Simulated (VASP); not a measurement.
# Infrared spectrum of Te from first principles

Te, trigonal, space group P3₁21 (No. 152), with a = 4.509 Å and c = 5.960 Å. The modes were computed with PBE in VASP (8 × 8 × 6 k-points), at the computed lattice constants. Each line is drawn with a width of 4 cm⁻¹, chosen for the plot; the lines are those of transverse modes, and the longitudinal ones of polar modes lie higher.

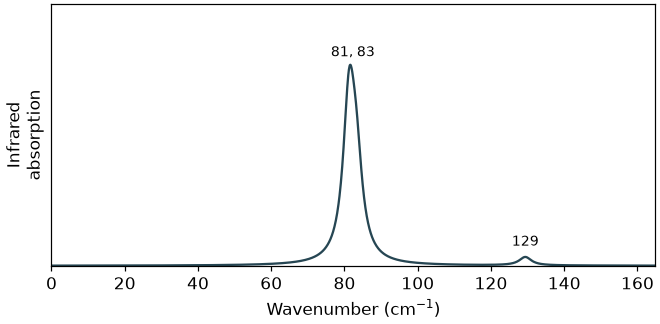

## Read from the plot

1. At which wavenumber is the strongest infrared line?
2. How many lines does the infrared spectrum show, counting those above 3 % of the strongest?

## Answers

1. 81.3 cm⁻¹.
2. Three, although there are 6 optical modes at the zone centre.

| frequency (cm⁻¹) | modes | infrared (strongest = 100) |
| --- | --- | --- |
| 81.3 | 2 | 100 |
| 83.3 | 1 | 48 |
| 107.1 | 1 | 0 |
| 129.4 | 2 | 5.3 |

Its chains are held together partly by dispersion forces, which PBE leaves out, so the cell and its soft modes are uncertain.

Run time: 9.5 min on 4 MPI ranks of AMD EPYC 7R43 (Zen 3), shared host (VASP, DFPT phonons and dielectric response, PBE, Te, 3 atoms, k-mesh 8×8×6, cutoff 450 eV).
